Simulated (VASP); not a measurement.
**Run report: VOsB₄, band-structure run (part 1 of 2)**

The run: band-structure run of VOsB₄ (6 atoms in the cell). Method and program: Kohn-Sham DFT of a periodic cell, RPBE with D3(BJ), spin-orbit coupling, VASP PAW PBE potentials, recommended (VASP 6.6.1).

The structure derives from a Materials Project entry.

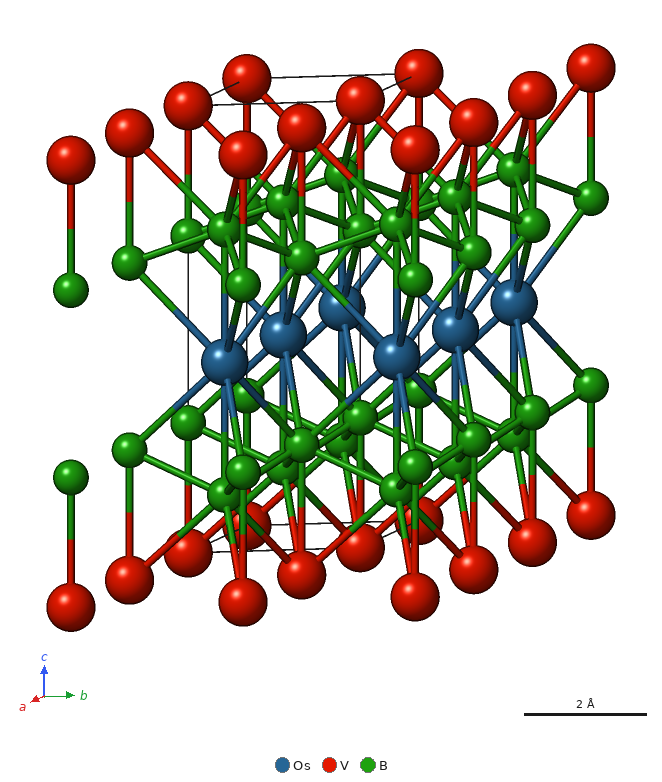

*The input geometry (ball-and-stick view of the cell of the calculation, repeated 3 × 2 × 1, seen slightly off an axis).*

INCAR:
```
SYSTEM = VB4Os
ALGO = Normal ; EDIFF = 1E-7
ENCUT = 520 ; GGA = RP
GGA_COMPAT = .False. ; ISIF = 2
ISMEAR = -5 ; IVDW = 12
LASPH = .True. ; LCHARG = .False.
LMAXMIX = 4 ; LORBIT = 11
LORBMOM = .True. ; LREAL = .False.
LSORBIT = .True. ; LWAVE = .False.
MAGMOM = 0.175 0.771 -0.807 0.979 0.487 0.665 0 0 0 0 0 0 0 0 0 0 0 0 ; NELECT = 33.5
NELM = 150 ; PREC = Accurate
SIGMA = 0.1
```

KPOINTS:
```
k-points
0
Gamma
  8 8 3
  0 0 0
```

KPOINTS_OPT:
```
path GMKGALHA,LM,KH
15
line-mode
reciprocal
 0.0000000000  0.0000000000  0.0000000000  G
 0.5000000000  0.0000000000  0.0000000000  M

 0.5000000000  0.0000000000  0.0000000000  M
 0.3333333333  0.3333333333  0.0000000000  K

 0.3333333333  0.3333333333  0.0000000000  K
 0.0000000000  0.0000000000  0.0000000000  G

 0.0000000000  0.0000000000  0.0000000000  G
 0.0000000000  0.0000000000  0.5000000000  A

 0.0000000000  0.0000000000  0.5000000000  A
 0.5000000000  0.0000000000  0.5000000000  L

 0.5000000000  0.0000000000  0.5000000000  L
 0.3333333333  0.3333333333  0.5000000000  H

 0.3333333333  0.3333333333  0.5000000000  H
 0.0000000000  0.0000000000  0.5000000000  A

 0.5000000000  0.0000000000  0.5000000000  L
 0.5000000000  0.0000000000  0.0000000000  M

 0.3333333333  0.3333333333  0.0000000000  K
 0.3333333333  0.3333333333  0.5000000000  H
```

POSCAR:
```
VB4Os
1.0
    2.8774873876      0.0000000000      0.0000000000
   -1.4387436938      2.4919771768      0.0000000000
    0.0000000000      0.0000000000      7.4537050000
Os V B
1 1 4
Direct
    0.3333333333      0.6666666667      0.5000000000
    0.0000000000      0.0000000000      0.0000000000
    0.0000000000      0.0000000000      0.2905160000
    0.3333333333      0.6666666667      0.2030770000
    0.3333333333      0.6666666667      0.7969230000
    0.0000000000      0.0000000000      0.7094840000
```

Launch command:
```bash
cat potpaw_PBE.64/Os/POTCAR potpaw_PBE.64/V_sv/POTCAR potpaw_PBE.64/B/POTCAR > POTCAR
mpirun -np 1 vasp_ncl > vasp.out
```

OSZICAR:
```
N       E                     dE             d eps       ncg     rms          rms(c)
DAV:   1     0.323648359085E+03    0.32365E+03   -0.16481E+04 17584   0.153E+03
DAV:   2    -0.187264385729E+02   -0.34237E+03   -0.32905E+03 16976   0.482E+02
DAV:   3    -0.505603635663E+02   -0.31834E+02   -0.30640E+02 22688   0.129E+02
DAV:   4    -0.516524561894E+02   -0.10921E+01   -0.10839E+01 20948   0.219E+01
DAV:   5    -0.516772000953E+02   -0.24744E-01   -0.24659E-01 21528   0.348E+00    0.414E+01
DAV:   6    -0.435698562989E+02    0.81073E+01   -0.71733E+01 22684   0.654E+01    0.119E+01
DAV:   7    -0.425020848528E+02    0.10678E+01   -0.12936E+01 22052   0.349E+01    0.109E+01
DAV:   8    -0.424789072851E+02    0.23178E-01   -0.87888E-01 20176   0.669E+00    0.590E+00
DAV:   9    -0.424811814777E+02   -0.22742E-02   -0.73371E-01 20960   0.763E+00    0.263E+00
DAV:  10    -0.424044537718E+02    0.76728E-01   -0.20764E-01 22680   0.469E+00    0.905E-01
DAV:  11    -0.424049023137E+02   -0.44854E-03   -0.22409E-02 19772   0.132E+00    0.318E-01
DAV:  12    -0.424050577158E+02   -0.15540E-03   -0.16454E-03 19440   0.353E-01    0.213E-01
DAV:  13    -0.424050906591E+02   -0.32943E-04   -0.17631E-04 20432   0.118E-01    0.768E-02
DAV:  14    -0.424050713337E+02    0.19325E-04   -0.66257E-05 22264   0.677E-02    0.273E-02
DAV:  15    -0.424050696389E+02    0.16948E-05   -0.19565E-05 19316   0.380E-02    0.765E-03
DAV:  16    -0.424050626451E+02    0.69938E-05   -0.12015E-06 19944   0.936E-03    0.360E-03
DAV:  17    -0.424050602833E+02    0.23619E-05   -0.24756E-07 16008   0.419E-03    0.155E-03
DAV:  18    -0.424050599059E+02    0.37737E-06   -0.13187E-07  9788   0.265E-03    0.101E-03
DAV:  19    -0.424050602306E+02   -0.32466E-06   -0.38828E-08  8892   0.136E-03    0.680E-04
DAV:  20    -0.424050607112E+02   -0.48061E-06   -0.23865E-08  8760   0.109E-03    0.453E-04
DAV:  21    -0.424050609161E+02   -0.20493E-06   -0.15369E-08  8736   0.688E-04    0.349E-04
DAV:  22    -0.424050610438E+02   -0.12766E-06   -0.17767E-08  8736   0.668E-04    0.335E-04
DAV:  23    -0.424050611125E+02   -0.68759E-07   -0.10335E-08  8736   0.485E-04
   1 F= -.52794831E+02 E0= -.52794831E+02  d E =0.000000E+00  mag=     0.0047    -0.0052     0.0183
       N       E                     dE             ncg
DAV:   1     0.237220292496E+05   -0.10644E+06    12488
DAV:   2    -0.216746610505E+05   -0.45397E+05    12024
DAV:   3    -0.252197713904E+05   -0.35451E+04    15608
DAV:   4    -0.253442307757E+05   -0.12446E+03    14252
DAV:   5    -0.253470570597E+05   -0.28263E+01    14276
DAV:   6    -0.253471416142E+05   -0.84554E-01    14532
DAV:   7    -0.253471444878E+05   -0.28736E-02    14580
DAV:   8    -0.253471445712E+05   -0.83342E-04    14708
DAV:   9    -0.253471445745E+05   -0.33496E-05    11768
DAV:  10    -0.253471445746E+05   -0.13869E-06     9424
DAV:  11    -0.253471445747E+05   -0.27852E-07     7856
```

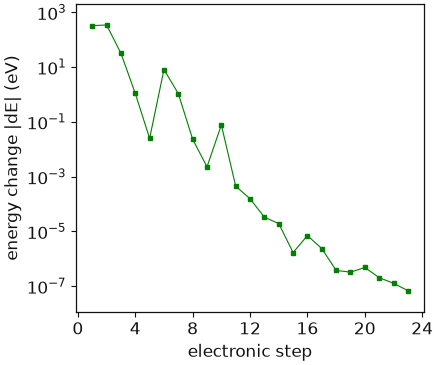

*Convergence of the self-consistent field: energy change |dE| against the electronic step.*

It takes 23 electronic steps. The density is held fixed in the first few steps, and dE rises again when its update begins.

Parts of OUTCAR:
```
SYSTEM = VB4Os
   EDIFF = 1E-7
   ENCUT = 520
   GGA = RP
   ISIF = 2
   ISMEAR = -5
   IVDW = 12
   LASPH = .True.
   LORBIT = 11
   LREAL = .False.
   LSORBIT = .True.
   NELECT = 33.5
   NELM = 150
   PREC = Accurate
 IVDW          = 12
 VDW_S6        =  1.00000000  s6, scaling of the dipole-dipole dispersion
 VDW_S8        =  0.83179998  s8, scaling of the dipole-quadrupole dispersion
 VDW_A1        =  0.18200000  a1, scaling of the critical radii
 VDW_A2        =  4.00939989  a2, offset of the critical radii
 VDW_RADIUS    = 50.20216178  two-body interaction cutoff (in Angstroms)
 VDW_CNRADIUS  = 21.16708996  CN, coordination number cutoff (in Angstroms)

 ion  position               nearest neighbor table
   1  0.333  0.667  0.500-   4 2.21   5 2.21   3 2.28   6 2.28   3 2.28   6 2.28   3 2.28   6 2.28

   2  0.000  0.000  0.000-   3 2.17   6 2.17   5 2.25   4 2.25   4 2.25   5 2.25   4 2.25   5 2.25

   3  0.000  0.000  0.291-   4 1.78   4 1.78   4 1.78   2 2.17   1 2.28   1 2.28   1 2.28
   4  0.333  0.667  0.203-   3 1.78   3 1.78   3 1.78   1 2.21   2 2.25   2 2.25   2 2.25
   5  0.333  0.667  0.797-   6 1.78   6 1.78   6 1.78   1 2.21   2 2.25   2 2.25   2 2.25
   6  0.000  0.000  0.709-   5 1.78   5 1.78   5 1.78   2 2.17   1 2.28   1 2.28   1 2.28

  LATTYP: Found a hexagonal cell.
 ALAT       =     2.8774873876
 C/A-ratio  =     2.5903519272

  Lattice vectors:

 A1 = (   2.8774873876,   0.0000000000,   0.0000000000)
 A2 = (  -1.4387436938,   2.4919771768,   0.0000000000)
 A3 = (   0.0000000000,   0.0000000000,   7.4537050000)

Analysis of symmetry for initial positions (statically):
=====================================================================
 Subroutine PRICEL returns:
 Original cell was already a primitive cell.

 Routine SETGRP: Setting up the symmetry group for a
 hexagonal supercell.

 Subroutine GETGRP returns: Found 12 space group operations
 (whereof 12 operations were pure point group operations)
 out of a pool of 24 trial point group operations.

The static configuration has the point symmetry D_3h.

Analysis of symmetry for dynamics (positions and initial velocities):
=====================================================================
 Subroutine PRICEL returns:
 Original cell was already a primitive cell.

 Routine SETGRP: Setting up the symmetry group for a
 hexagonal supercell.

 Subroutine GETGRP returns: Found 12 space group operations
 (whereof 12 operations were pure point group operations)
 out of a pool of 24 trial point group operations.

The dynamic configuration has the point symmetry D_3h.

Analysis of structural, dynamic, and magnetic symmetry:
=====================================================================
 Subroutine PRICEL returns:
 Original cell was already a primitive cell.

 Routine SETGRP: Setting up the symmetry group for a
 hexagonal supercell.

 Subroutine GETGRP returns: Found  1 space group operations
 (whereof  1 operations were pure point group operations)
 out of a pool of 24 trial point group operations.

The overall configuration has the point symmetry C_1 .

 Subroutine INISYM returns: Found  1 space group operations
 (whereof  1 operations are pure point group operations),
 and found     1 'primitive' translations

----------------------------------------------------------------------------------------

                                     Primitive cell

  volume of cell :      53.4478

  direct lattice vectors                    reciprocal lattice vectors
     2.877487388  0.000000000  0.000000000     0.347525416  0.200643892  0.000000000
    -1.438743694  2.491977177  0.000000000     0.000000000  0.401287784  0.000000000
     0.000000000  0.000000000  7.453705000     0.000000000  0.000000000  0.134161467

  length of vectors
     2.877487388  2.877487388  7.453705000     0.401287784  0.401287784  0.134161467

  position of ions in fractional coordinates (direct lattice)
     0.333333333  0.666666667  0.500000000
     0.000000000  0.000000000  0.000000000
     0.000000000  0.000000000  0.290516000
     0.333333333  0.666666667  0.203077000
     0.333333333  0.666666667  0.796923000
     0.000000000  0.000000000  0.709484000

  ion indices of the primitive-cell ions
   primitive index   ion index
                 1           1
                 2           2
                 3           3
                 4           4
                 5           5
                 6           6

----------------------------------------------------------------------------------------

 KPOINTS: k-points

Automatic generation of k-mesh.
 Grid dimensions read from file:
 generate k-points for:    8    8    3

 Generating k-lattice:

  Cartesian coordinates                     Fractional coordinates (reciprocal lattice)
     0.043440677  0.025080487  0.000000000     0.125000000  0.000000000  0.000000000
     0.000000000  0.050160973  0.000000000     0.000000000  0.125000000  0.000000000
     0.000000000  0.000000000  0.044720489     0.000000000  0.000000000  0.333333333

  Length of vectors
     0.050160973  0.050160973  0.044720489

  Shift w.r.t. Gamma in fractional coordinates (k-lattice)
     0.000000000  0.000000000  0.000000000

 TETIRR: Found   1152 inequivalent tetrahedra from     1152

 Subroutine IBZKPT returns following result:
 ===========================================

 Found    192 irreducible k-points:

 Following reciprocal coordinates:
            Coordinates               Weight
  0.000000  0.000000  0.000000      1.000000
  0.125000  0.000000  0.000000      1.000000
 -0.125000  0.000000  0.000000      1.000000
  0.000000  0.125000  0.000000      1.000000
  0.000000 -0.125000  0.000000      1.000000
 -0.125000  0.125000  0.000000      1.000000
  0.125000 -0.125000  0.000000      1.000000
  0.250000  0.000000  0.000000      1.000000
 -0.250000  0.000000  0.000000      1.000000
  0.000000  0.250000  0.000000      1.000000
  0.000000 -0.250000  0.000000      1.000000
 -0.250000  0.250000  0.000000      1.000000
  0.250000 -0.250000  0.000000      1.000000
  0.375000 -0.000000  0.000000      1.000000
 -0.375000  0.000000  0.000000      1.000000
  0.000000  0.375000  0.000000      1.000000
  0.000000 -0.375000  0.000000      1.000000
 -0.375000  0.375000  0.000000      1.000000
  0.375000 -0.375000  0.000000      1.000000
  0.500000  0.000000  0.000000      1.000000
  0.000000  0.500000  0.000000      1.000000
  0.500000  0.500000  0.000000      1.000000
  0.125000  0.125000  0.000000      1.000000
 -0.125000 -0.125000  0.000000      1.000000
 [... further k-points ...]
   k-points           NKPTS =    192   k-points in BZ     NKDIM =    192   number of bands    NBANDS=     44
   number of dos      NEDOS =    301   number of ions     NIONS =      6
   total plane-waves  NPLWV =  32256
   dimension x,y,z NGX =    24 NGY =   24 NGZ =   56
   dimension x,y,z NGXF=    48 NGYF=   48 NGZF=  112
   ions per type =               1   1   4
   NGX,Y,Z   is equivalent  to a cutoff of  13.87, 13.87, 12.49 a.u.
   NGXF,Y,Z  is equivalent  to a cutoff of  27.73, 27.73, 24.98 a.u.
 SYSTEM =  VB4Os
   PREC   = accura    normal or accurate (medium, high low for compatibility)
   ISTART =      0    job   : 0-new  1-cont  2-samecut
   ICHARG =      2    charge: 1-file 2-atom 10-const
   ISPIN  =      1    spin polarized calculation?
   LNONCOLLINEAR =      T non collinear calculations
   LSORBIT =      T    spin-orbit coupling
   LASPH  =      T    aspherical Exc in radial PAW
   ENCUT  =  520.0 eV  38.22 Ry    6.18 a.u.   5.35  5.35 13.86*2*pi/ulx,y,z
   NELM   =    150;   NELMIN=  2; NELMDL= -5     # of ELM steps
   EDIFF  = 0.1E-06   stopping-criterion for ELM
   LREAL  =      F    real-space projection
   EDIFFG = 0.1E-05   stopping-criterion for IOM
   NSW    =      0    number of steps for IOM
   IBRION =     -1    ionic relax: 0-MD 1-quasi-New 2-CG
   NFREE  =      0    steps in history (QN), initial steepest desc. (CG)
   ISIF   =      2    stress and relaxation
   ISYM   =      2    0-nonsym 1-usesym 2-fastsym
   POTIM  = 0.5000    time-step for ionic-motion
   TEBEG  =    0.0;   TEEND  =   0.0 temperature during run
   PSTRESS=    0.0 pullay stress
   NELECT =      33.5000    total number of electrons
   NUPDOWN=      -1.0000    fix difference up-down
   EMIN   =  10.00;   EMAX   =-10.00  energy-range for DOS
   EFERMI =   0.00;   METHOD = LEGACY
   ISMEAR =    -5;   SIGMA  =   0.10  broadening in eV -4-tet -1-fermi 0-gaus
   EFERMI_NEDOS =   21; number of points for ismear=-14 and -15
   IALGO  =     38    algorithm
   IMIX   =      4    mixing-type and parameters
     AMIX     =   0.40;   BMIX     =  1.00
     AMIX_MAG =   1.60;   BMIX_MAG =  1.00
  volume/ion in A,a.u.               =       8.91        60.11
  Fermi-wavevector in a.u.,A,eV,Ry     =   1.401027  2.647557 26.706562  1.962877
  Thomas-Fermi vector in A             =   2.523929
   LORBIT       =     11    0 simple, 1 ext, 2 COOP (PROOUT), +10 PAW based schemes
   GGA     = RP    functional components
   LHFCALC =     F    Hartree Fock is set to
   AEXX    =    0.0000 exact exchange contribution
   IVDW    =    12    specifies the selected vdW correction
   LEPSILON=     F    determine dielectric tensor
   LRPA    =     F    only Hartree local field effects (RPA)
 Fermi weights with tetrahedron method with Bloechl corrections
  energy-cutoff  :      520.00
  volume of cell :       53.45
 maximum number of plane-waves:      2948
 NGX is ok and might be reduce to    24
   NGX = 11   NGY = 11   NGZ = 27

 number of electron      33.5000006 magnetization       0.2062307      0.1642842      0.0555076

 number of electron      33.5000006 magnetization      -0.0096933     -0.0376048      0.0374317

 number of electron      33.5000006 magnetization       0.0048650     -0.0053146      0.0182480

 Free energy of the ion-electron system (eV)
  ---------------------------------------------------
  ext. energy  EPLUGINS =         0.00000000
  ---------------------------------------------------
  free energy    TOTEN  =       -42.40506111 eV

  energy without entropy =      -42.40506111  energy(sigma->0) =      -42.40506111

 E-fermi :   8.8747     XC(G=0): -12.9485     alpha+bet :-17.1175

 val. band max:        8.9682859110   @ k =   0.0000   0.0000   0.3333
 cond. band min:       8.7552193601   @ k =  -0.1250  -0.1250   0.0000
 fundamental gap:     -0.2130665510
 Fermi energy:         8.8747450241

 k-point     1 :       0.0000    0.0000    0.0000
  band No.  band energies     occupation
      1     -55.1669      1.00000
      2     -55.1518      1.00000
      3     -29.4035      1.00000
      4     -29.4010      1.00000
      5     -28.6303      1.00000
      6     -28.6274      1.00000
      7     -28.4941      1.00000
      8     -28.4810      1.00000
      9      -5.4520      1.00000
     10      -5.4509      1.00000
     11      -3.5835      1.00000
     12      -3.5823      1.00000
     13      -0.6723      1.00000
     14      -0.6704      1.00000
     15       2.5217      1.00000
     16       2.5240      1.00000
     17       4.6938      1.00000
     18       4.6954      1.00000
     19       4.9337      1.00000
     20       4.9355      1.00000
     21       5.4534      1.00000
     22       5.4549      1.00000
     23       6.0110      1.00000
     24       6.0123      1.00000
     25       6.4402      1.00000
     26       6.4430      1.00000
     27       6.4674      1.00000
     28       6.4715      1.00000
     29       8.3813      1.00000
     30       8.3898      1.00000
     31       8.4206      1.00000
     32       8.4290      1.00000
     33       9.2953      0.01764
     34       9.3056     -0.02046
     35       9.4133      0.00000
     36       9.4238      0.00000
     37      10.9110      0.00000
     38      10.9147      0.00000
     39      10.9443      0.00000
     40      10.9481      0.00000
     41      12.8783      0.00000
     42      12.8844      0.00000
     43      13.0087      0.00000
     44      13.0149      0.00000

 k-point     2 :       0.1250    0.0000    0.0000
  band No.  band energies     occupation
      1     -55.1593      1.00000
      2     -55.1442      1.00000
      3     -29.4169      1.00000
      4     -29.4141      1.00000
      5     -28.6423      1.00000
      6     -28.6384      1.00000
      7     -28.5260      1.00000
      8     -28.5130      1.00000
      9      -5.1171      1.00000
     10      -5.1160      1.00000
     11      -3.3669      1.00000
     12      -3.3658      1.00000
     13      -0.2241      1.00000
     14      -0.2221      1.00000
     15       2.7743      1.00000
     16       2.7765      1.00000
     17       4.2798      1.00000
     18       4.2817      1.00000
     19       4.5201      1.00000
     20       4.5212      1.00000
     21       5.5612      1.00000
     22       5.5625      1.00000
     23       5.8480      1.00000
     24       5.8497      1.00000
     25       6.2329      1.00000
     26       6.2348      1.00000
     27       6.3028      1.00000
     28       6.3041      1.00000
     29       8.0420      1.00000
     30       8.0506      1.00000
     31       8.4775      1.00000
     32       8.4849      1.00000
     33       8.6907      0.97153
     34       8.6997      0.96729
     35       9.1794     -0.04300
     36       9.1898     -0.01711
     37      10.3710      0.00000
     38      10.3757      0.00000
     39      10.5907      0.00000
     40      10.5963      0.00000
     41      12.6579      0.00000
     42      12.6644      0.00000
     43      12.8949      0.00000
     44      12.9019      0.00000
```

Run time: the RPBE+D3(BJ) band structure with spin-orbit coupling behind this (6 atoms in its input) took 21 min (wall time) on one MPI rank of Intel Xeon 6975P-C (Granite Rapids). The host was shared with other jobs.
